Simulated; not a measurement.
# C2H4BNa: geometry relaxation

- system: C2H4BNa
- method: RKS PBE-D4/def2-SVP

Figures and captions count atoms from 1; the log counts them from 0 in places.

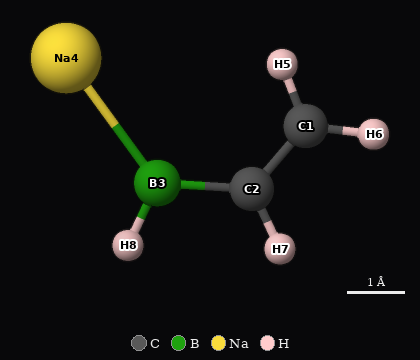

Fig. 1: The starting structure (ball-and-stick view, seen on its broad side; atoms are numbered from 1 in the order of the input). Sticks mark near contacts. Bond lengths as drawn: B–C 1.69 Å, B–H 1.23 Å, B–Na 2.75 Å, C–C 1.47 Å and C–H 1.17 to 1.22 Å.

Summary:

- outcome: converged
- total energy: −7218.3444 eV
- mean-field energy: −7218.2089 eV
- dispersion energy: −0.1354 eV
- SCF solution under orbital rotations: stable
- largest force (length of the vector) at the end: 0.008 eV/Å
- dipole moment: 4.14 D
- hardware: 2 threads of Arm Neoverse V1, 23 GiB of memory available, shared host
- wall time: 23 s (CPU time 42 s)
- peak memory: 0.14 GiB

Input:
```yaml
crystal:
  periodic: [false, false, false]
  atoms:
    - {symbol: C, position_ang: [-0.957481, 1.042696, -0.247881]}
    - {symbol: C, position_ang: [-0.559019, -0.369585, -0.184202]}
    - {symbol: B, position_ang: [0.948968, -0.980296, 0.262309]}
    - {symbol: Na, position_ang: [3.268627, 0.366456, 0.863548]}
    - {symbol: H, position_ang: [-0.164754, 1.862912, 0.015001]}
    - {symbol: H, position_ang: [-2.074375, 1.416371, -0.554813]}
    - {symbol: H, position_ang: [-1.411618, -1.128777, -0.464021]}
    - {symbol: H, position_ang: [0.949653, -2.209776, 0.310059]}
basis:
  gaussian: {orbitals: def2-SVP}
hamiltonian: {xc: pbe, dispersion: d4}
relax: {f_tol: 0.03, max_steps: 250}
```

Run as:
```bash
dft run in.yaml --threads 2 --pin off --events-out ev --progress --plain --max-ram 4352MiB
```

Output:
```
Functional definition: PBE
  name "PBE"
  cite "Perdew, Burke & Ernzerhof, Phys. Rev. Lett. 77, 3865 (1996) doi:10.1103/PhysRevLett.77.3865"
  parent pbe
  parameter kappa = 0.804
  parameter beta = 0.06672455060314922
  exchange = pbe_x(kappa = kappa, mu = beta*pi^2/3)
  correlation = pbe_c(beta = beta)
877 factors; their error is unknown
mean field evaluation 1: about -7209.7711 eV, gradient 4.4e1 eV
mean field evaluation 2: about -7177.1736 eV, gradient 9.4e1 eV
mean field evaluation 4: about -7215.7456 eV, gradient 2.3e1 eV
mean field evaluation 8: about -7217.3734 eV, gradient 1.1e-1 eV
mean field evaluation 16: about -7217.3074 eV, gradient 1.7e-3 eV
mean field -7217.30741522 eV, -265.2311554426 hartree, gradient 2.4e-5 eV, S^2 0.000000; 1 other end points of the search recorded, 0 dependent functions left out
the calculation of the forces begins
reference -7217.30746161 eV, -265.2311571474 hartree; 16, 16 occupied and 61, 61 virtual orbitals, 877 factors
relax step   1: F+E_penalty+E_count = -7217.44754314 eV  Δ(F+E_penalty+E_count) = +0.000e0 eV  max|allowed force component| = 2.509e0 eV/Å  Δτ_max = 0.0000 Å  (48 SCF iters, accepted)
these checks for a lower state are left out or cut short: starts, cluster_reference, orbital_swaps, neighbouring_geometries, increment
877 factors; their error is unknown
mean field evaluation 32: about -7218.0851 eV, gradient 1.3e-5 eV
mean field -7218.08511695 eV, -265.2597354541 hartree, gradient 1.3e-5 eV, S^2 0.000000; 0 other end points of the search recorded, 0 dependent functions left out
[... from here on the field's lines of each further geometry are left out, up to the last ...]
relax step   2: F+E_penalty+E_count = -7218.21909689 eV  Δ(F+E_penalty+E_count) = -7.716e-1 eV  max|allowed force component| = 7.457e-1 eV/Å  Δτ_max = 0.1946 Å  (33 SCF iters, accepted)
relax step   3: F+E_penalty+E_count = -7218.28592127 eV  Δ(F+E_penalty+E_count) = -6.682e-2 eV  max|allowed force component| = 3.128e-1 eV/Å  Δτ_max = 0.1907 Å  (33 SCF iters, accepted)
relax step   4: F+E_penalty+E_count = -7218.28831141 eV  Δ(F+E_penalty+E_count) = -2.390e-3 eV  max|allowed force component| = 5.076e-1 eV/Å  Δτ_max = 0.0678 Å  (31 SCF iters, accepted)
relax step   5: F+E_penalty+E_count = -7218.31739261 eV  Δ(F+E_penalty+E_count) = -2.908e-2 eV  max|allowed force component| = 2.509e-1 eV/Å  Δτ_max = 0.2000 Å  (36 SCF iters, accepted)
relax step   6: F+E_penalty+E_count = -7218.31038423 eV  Δ(F+E_penalty+E_count) = +7.008e-3 eV  max|allowed force component| = 2.930e-1 eV/Å  Δτ_max = 0.1904 Å  (31 SCF iters, rejected (line search))
relax step   7: F+E_penalty+E_count = -7218.33143466 eV  Δ(F+E_penalty+E_count) = -1.404e-2 eV  max|allowed force component| = 9.733e-2 eV/Å  Δτ_max = 0.0928 Å  (30 SCF iters, accepted)
relax step   8: F+E_penalty+E_count = -7218.33971866 eV  Δ(F+E_penalty+E_count) = -8.284e-3 eV  max|allowed force component| = 9.839e-2 eV/Å  Δτ_max = 0.0976 Å  (31 SCF iters, accepted)
relax step   9: F+E_penalty+E_count = -7218.34156029 eV  Δ(F+E_penalty+E_count) = -1.842e-3 eV  max|allowed force component| = 1.336e-1 eV/Å  Δτ_max = 0.0885 Å  (31 SCF iters, accepted)
relax step  10: F+E_penalty+E_count = -7218.34156538 eV  Δ(F+E_penalty+E_count) = -5.082e-6 eV  max|allowed force component| = 1.329e-1 eV/Å  Δτ_max = 0.0006 Å  (20 SCF iters, accepted)
relax step  11: F+E_penalty+E_count = -7218.34335167 eV  Δ(F+E_penalty+E_count) = -1.786e-3 eV  max|allowed force component| = 1.049e-1 eV/Å  Δτ_max = 0.0322 Å  (31 SCF iters, accepted)
relax step  12: F+E_penalty+E_count = -7218.34384037 eV  Δ(F+E_penalty+E_count) = -4.887e-4 eV  max|allowed force component| = 4.328e-2 eV/Å  Δτ_max = 0.0113 Å  (32 SCF iters, accepted)
relax step  13: F+E_penalty+E_count = -7218.34422130 eV  Δ(F+E_penalty+E_count) = -3.809e-4 eV  max|allowed force component| = 3.142e-2 eV/Å  Δτ_max = 0.0171 Å  (32 SCF iters, accepted)
relax step  14: F+E_penalty+E_count = -7218.34419863 eV  Δ(F+E_penalty+E_count) = +2.268e-5 eV  max|allowed force component| = 3.173e-2 eV/Å  Δτ_max = 0.0065 Å  (32 SCF iters, rejected (line search))
the calculation of the forces begins
reference -7218.20893570 eV, -265.2642857094 hartree; 16, 16 occupied and 61, 61 virtual orbitals, 877 factors
relax step  15: F+E_penalty+E_count = -7218.34431813 eV  Δ(F+E_penalty+E_count) = -9.683e-5 eV  max|allowed force component| = 7.268e-3 eV/Å  Δτ_max = 0.0031 Å  (23 SCF iters, accepted)
877 factors; their error is unknown
mean field evaluation 128: about -7218.2633 eV, gradient 1.6e0 eV
```

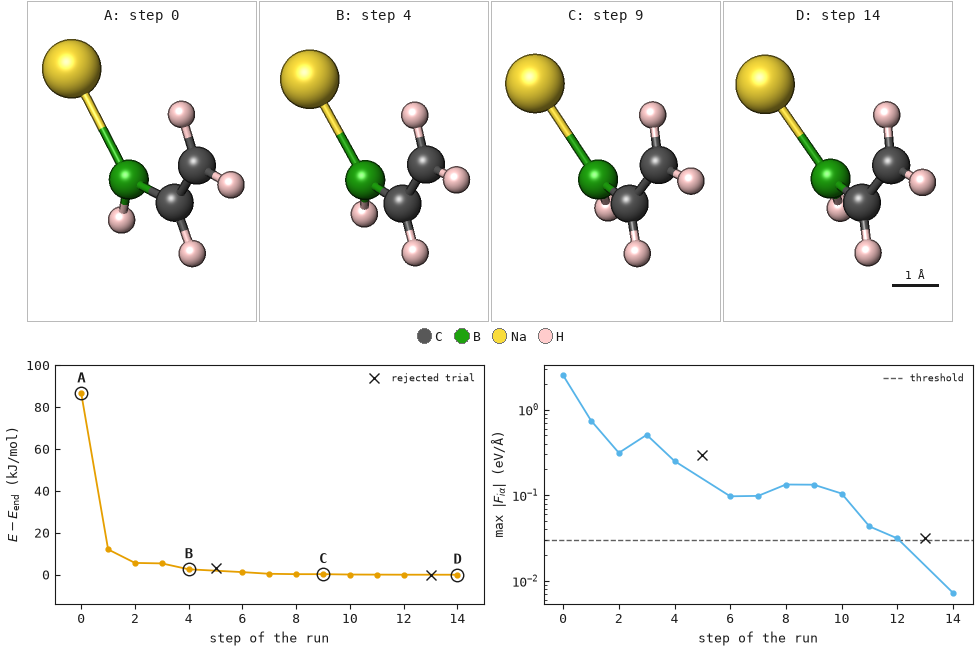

Fig. 2: Frames of the relaxation (ball-and-stick view, seen at a tilt) above the curves, on which the letters mark them (the first geometry is step 0 here and step 1 in the log).

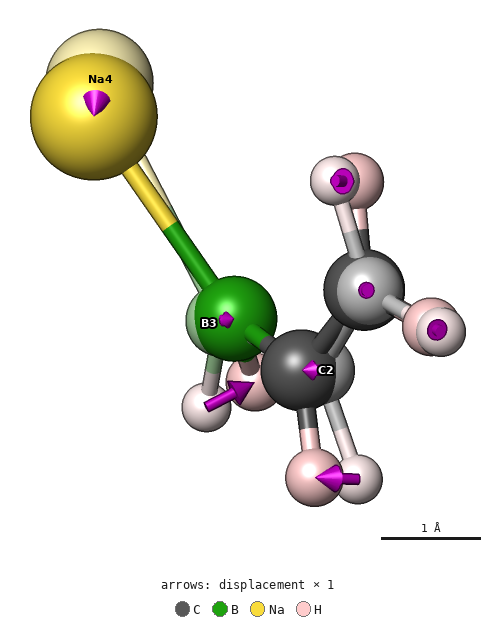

Fig. 3: Start (faint) and end (solid) with the displacements as pink arrows, at true length (ball-and-stick view, seen at a tilt). The two geometries are laid on each other by the best rigid fit. Over 14 geometry steps the energy falls by 86.5 kJ/mol. Largest force component: 2.5 eV/Å at the start, 0.0073 eV/Å at the end. The line search rejected the trial steps at points 5, 13 (counted from 0) and went back. The largest move after the best rigid fit is that of H8, 0.57 Å. By element the largest moves are H 0.57 Å, Na 0.51 Å, C 0.21 Å, B 0.15 Å. Distances before and after: B3–Na4 2.749 → 2.509 Å, C2–B3 1.687 → 1.538 Å, C1–H6 1.217 → 1.105 Å, C1–C2 1.469 → 1.362 Å. Among the angles that change: C2–B3–Na4 129.4° → 124.1°, C1–C2–B3 127.0° → 122.6°, C2–B3–H8 111.9° → 115.9°. (Atoms are counted from 1 in the order of the input.)

```
mean field -7218.20888973 eV, -265.2642840200 hartree, gradient 1.7e-5 eV, S^2 0.000000; 1 other end points of the search recorded, 0 dependent functions left out
the calculation of the forces begins
reference -7218.20893570 eV, -265.2642857094 hartree; 16, 16 occupied and 61, 61 virtual orbitals, 877 factors
Total energy: -7218.34436410 eV, -265.2692626113 hartree
Atom 0 at    -0.871456     0.943087    -0.161000 Å, force    -0.003570     0.005097     0.004019 eV/Å
Atom 1 at    -0.445485    -0.335313    -0.361291 Å, force     0.007268     0.002396    -0.001147 eV/Å
Atom 2 at     0.832767    -0.893978     0.287353 Å, force     0.000182    -0.000940    -0.000152 eV/Å
Atom 3 at     3.004749     0.355971     0.419692 Å, force     0.000190    -0.001628    -0.002155 eV/Å
Atom 4 at    -0.217961     1.680535     0.341234 Å, force    -0.003877     0.001382     0.000555 eV/Å
Atom 5 at    -1.889009     1.284287    -0.421975 Å, force     0.000387    -0.000620    -0.003257 eV/Å
Atom 6 at    -1.151646    -1.016997    -0.882908 Å, force    -0.001021    -0.001452     0.000093 eV/Å
Atom 7 at     0.738041    -2.017592     0.778896 Å, force     0.000441    -0.004237     0.002044 eV/Å
Dipole moment:     0.733996     0.450538    -0.001898 e Å
```

Trajectory as extended XYZ (Å, eV, eV/Å), 13 of the 15 frames kept, from step=1 to step=15:
```
8
Properties=species:S:1:pos:R:3:forces:R:3 step=1 energy=-7217.44754
C    -0.9575    1.0427   -0.2479    0.3640  -2.3971   0.0184
C    -0.5590   -0.3696   -0.1842   -0.6797   2.3338  -0.0705
B     0.9490   -0.9803    0.2623   -1.7230   1.2287  -0.5241
Na    3.2686    0.3665    0.8635   -0.4283  -0.1767  -0.1142
H    -0.1648    1.8629    0.0150   -1.2461  -1.2123  -0.4011
H    -2.0744    1.4164   -0.5548    2.5095  -0.9079   0.6912
H    -1.4116   -1.1288   -0.4640    1.1894   1.1498   0.3848
H     0.9497   -2.2098    0.3101    0.0143  -0.0183   0.0154
8
Properties=species:S:1:pos:R:3:forces:R:3 step=2 energy=-7218.21910
C    -0.8914    0.9820   -0.2333   -0.0501  -0.6125   0.0196
C    -0.5497   -0.3539   -0.1806    0.0899   0.6415   0.0022
B     0.8910   -0.9070    0.2459   -0.7391   0.3191  -0.2151
Na    3.0819    0.3823    0.8110   -0.2596  -0.0970  -0.0708
H    -0.1383    1.7732    0.0243   -0.3295  -0.3684  -0.1247
H    -1.9302    1.3319   -0.5157    0.7457  -0.2092   0.2006
H    -1.3787   -1.0697   -0.4571    0.4267   0.3217   0.1408
H     0.9154   -2.1387    0.3056    0.1161   0.0048   0.0475
8
Properties=species:S:1:pos:R:3:forces:R:3 step=3 energy=-7218.28592
C    -0.8618    0.9670   -0.2054    0.0988   0.1812  -0.2159
C    -0.5261   -0.3421   -0.1960    0.0021  -0.3128   0.1536
B     0.8618   -0.8968    0.2381    0.0048  -0.1526  -0.0494
Na    2.8984    0.3811    0.7591    0.1489   0.1221   0.0338
H    -0.1099    1.7417    0.0235    0.0663   0.0517   0.1055
H    -1.8639    1.3208   -0.4914   -0.1826   0.0811   0.0445
H    -1.3428   -1.0449   -0.4570   -0.0811  -0.0551  -0.0896
H     0.9443   -2.1268    0.3291   -0.0571   0.0844   0.0175
8
Properties=species:S:1:pos:R:3:forces:R:3 step=5 energy=-7218.31739
C    -0.8453    0.9527   -0.1763    0.0066  -0.2030  -0.1742
C    -0.5171   -0.3653   -0.2813    0.2509   0.1474   0.1684
B     0.8378   -0.9199    0.2576   -0.1491  -0.0825  -0.0672
Na    2.9096    0.4688    0.5842    0.0019  -0.0075  -0.0073
H    -0.1020    1.6844    0.1928   -0.0225  -0.0100   0.0102
H    -1.8388    1.3456   -0.4554   -0.0685   0.0334   0.0961
H    -1.3044   -1.0461   -0.6704    0.0169   0.0310  -0.0480
H     0.8602   -2.1202    0.5486   -0.0363   0.0911   0.0221
8
Properties=species:S:1:pos:R:3:forces:R:3 step=6 energy=-7218.31038 accepted=F
C    -0.8575    0.9471   -0.1572    0.0820   0.0318  -0.1044
C    -0.4689   -0.3473   -0.3340    0.0729  -0.2023  -0.0262
B     0.8266   -0.9242    0.2941   -0.0723   0.2370  -0.2930
Na    2.9354    0.4241    0.5028    0.0052  -0.0014   0.0101
H    -0.1261    1.7041    0.1814   -0.0771  -0.0215   0.2677
H    -1.8923    1.2996   -0.3374    0.1216  -0.0106  -0.0993
H    -1.2080   -1.0139   -0.8313   -0.0497  -0.0577   0.1817
H     0.7907   -2.0895    0.6817   -0.0827   0.0247   0.0633
8
Properties=species:S:1:pos:R:3:forces:R:3 step=7 energy=-7218.33144
C    -0.8441    0.9479   -0.1765   -0.0243  -0.0854  -0.0529
C    -0.4921   -0.3600   -0.3186    0.0973   0.0588   0.0400
B     0.8392   -0.9206    0.2417   -0.0613  -0.0459   0.0287
Na    2.9185    0.4536    0.5492    0.0188  -0.0080  -0.0217
H    -0.1138    1.6820    0.2119   -0.0064   0.0114   0.0162
H    -1.8574    1.3277   -0.4037    0.0036  -0.0037   0.0370
H    -1.2693   -1.0376   -0.7313   -0.0032  -0.0042  -0.0368
H     0.8192   -2.0930    0.6273   -0.0244   0.0770  -0.0107
8
Properties=species:S:1:pos:R:3:forces:R:3 step=8 energy=-7218.33972
C    -0.8534    0.9434   -0.1698    0.0337  -0.0016   0.0439
C    -0.4665   -0.3515   -0.3494   -0.0594   0.0361   0.0260
B     0.8305   -0.9081    0.2728    0.0185   0.0695  -0.0984
Na    2.9596    0.4158    0.4734   -0.0072  -0.0128  -0.0041
H    -0.1532    1.6797    0.2732   -0.0485  -0.0490  -0.0174
H    -1.8748    1.3068   -0.3881    0.0280  -0.0214  -0.0183
H    -1.2171   -1.0301   -0.8134    0.0553   0.0317   0.0066
H     0.7748   -2.0561    0.7013   -0.0203  -0.0525   0.0617
8
Properties=species:S:1:pos:R:3:forces:R:3 step=9 energy=-7218.34156
C    -0.8588    0.9376   -0.1541    0.0162  -0.1336  -0.0840
C    -0.4567   -0.3484   -0.3766    0.0301   0.1133   0.1189
B     0.8314   -0.9044    0.2630   -0.0650   0.0822  -0.0174
Na    2.9749    0.3926    0.4217    0.0077  -0.0082  -0.0117
H    -0.1756    1.6624    0.3265   -0.0048   0.0022  -0.0028
H    -1.8779    1.2989   -0.3839    0.0121  -0.0230   0.0198
H    -1.1883   -1.0220   -0.8734    0.0240   0.0179  -0.0075
H     0.7511   -2.0168    0.7770   -0.0203  -0.0508  -0.0153
8
Properties=species:S:1:pos:R:3:forces:R:3 step=10 energy=-7218.34156
C    -0.8587    0.9375   -0.1542    0.0163  -0.1329  -0.0840
C    -0.4565   -0.3484   -0.3767    0.0297   0.1129   0.1186
B     0.8313   -0.9045    0.2632   -0.0645   0.0828  -0.0175
Na    2.9744    0.3929    0.4219    0.0083  -0.0080  -0.0116
H    -0.1756    1.6624    0.3265   -0.0049   0.0022  -0.0027
H    -1.8777    1.2989   -0.3843    0.0118  -0.0228   0.0198
H    -1.1880   -1.0220   -0.8737    0.0236   0.0177  -0.0078
H     0.7507   -2.0168    0.7772   -0.0201  -0.0518  -0.0148
8
Properties=species:S:1:pos:R:3:forces:R:3 step=11 energy=-7218.34335
C    -0.8645    0.9392   -0.1572   -0.0072  -0.0066  -0.0145
C    -0.4483   -0.3425   -0.3665   -0.0380   0.0875  -0.0016
B     0.8275   -0.8939    0.2892    0.0275  -0.1049   0.0102
Na    2.9866    0.3747    0.4100    0.0068   0.0003   0.0039
H    -0.1976    1.6709    0.3371   -0.0209  -0.0147   0.0029
H    -1.8831    1.2910   -0.4039    0.0232  -0.0188  -0.0040
H    -1.1602   -1.0174   -0.8892    0.0088  -0.0050   0.0216
H     0.7396   -2.0219    0.7805   -0.0002   0.0623  -0.0185
8
Properties=species:S:1:pos:R:3:forces:R:3 step=13 energy=-7218.34422
C    -0.8711    0.9419   -0.1604    0.0068   0.0197  -0.0022
C    -0.4457   -0.3362   -0.3631    0.0155   0.0034   0.0167
B     0.8328   -0.8931    0.2879   -0.0112   0.0210  -0.0249
Na    3.0040    0.3570    0.4205    0.0007  -0.0005  -0.0012
H    -0.2154    1.6790    0.3402   -0.0124  -0.0048  -0.0021
H    -1.8885    1.2841   -0.4204   -0.0027   0.0001   0.0006
H    -1.1539   -1.0169   -0.8830    0.0028  -0.0076  -0.0032
H     0.7379   -2.0157    0.7782    0.0004  -0.0314   0.0162
8
Properties=species:S:1:pos:R:3:forces:R:3 step=14 energy=-7218.34420 accepted=F
C    -0.8716    0.9441   -0.1618    0.0004   0.0031  -0.0074
C    -0.4438   -0.3336   -0.3617   -0.0171  -0.0205   0.0160
B     0.8319   -0.8958    0.2870    0.0317   0.0025   0.0120
Na    3.0033    0.3573    0.4236   -0.0010  -0.0039  -0.0027
H    -0.2184    1.6829    0.3383    0.0014   0.0056   0.0079
H    -1.8892    1.2849   -0.4233    0.0028  -0.0056  -0.0032
H    -1.1494   -1.0189   -0.8788   -0.0142   0.0076  -0.0183
H     0.7371   -2.0209    0.7767   -0.0040   0.0112  -0.0043
8
Properties=species:S:1:pos:R:3:forces:R:3 step=15 energy=-7218.34432
C    -0.8715    0.9431   -0.1610   -0.0036   0.0051   0.0040
C    -0.4455   -0.3353   -0.3613    0.0073   0.0024  -0.0011
B     0.8328   -0.8940    0.2874    0.0002  -0.0009  -0.0002
Na    3.0047    0.3560    0.4197    0.0002  -0.0016  -0.0022
H    -0.2180    1.6805    0.3412   -0.0039   0.0014   0.0006
H    -1.8890    1.2843   -0.4220    0.0004  -0.0006  -0.0033
H    -1.1516   -1.0170   -0.8829   -0.0010  -0.0015   0.0001
H     0.7380   -2.0176    0.7789    0.0004  -0.0042   0.0020
```

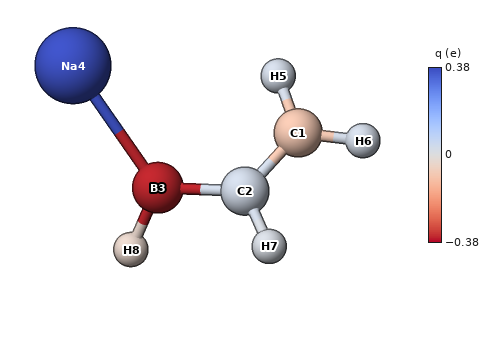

Fig. 4: Mulliken charges, as the colour of each atom (ball-and-stick view, seen on its broad side; atoms are numbered from 1 in the order of the input). By element: C −0.08 to +0.03, B −0.35, Na +0.37 and H −0.03 to +0.03 e.
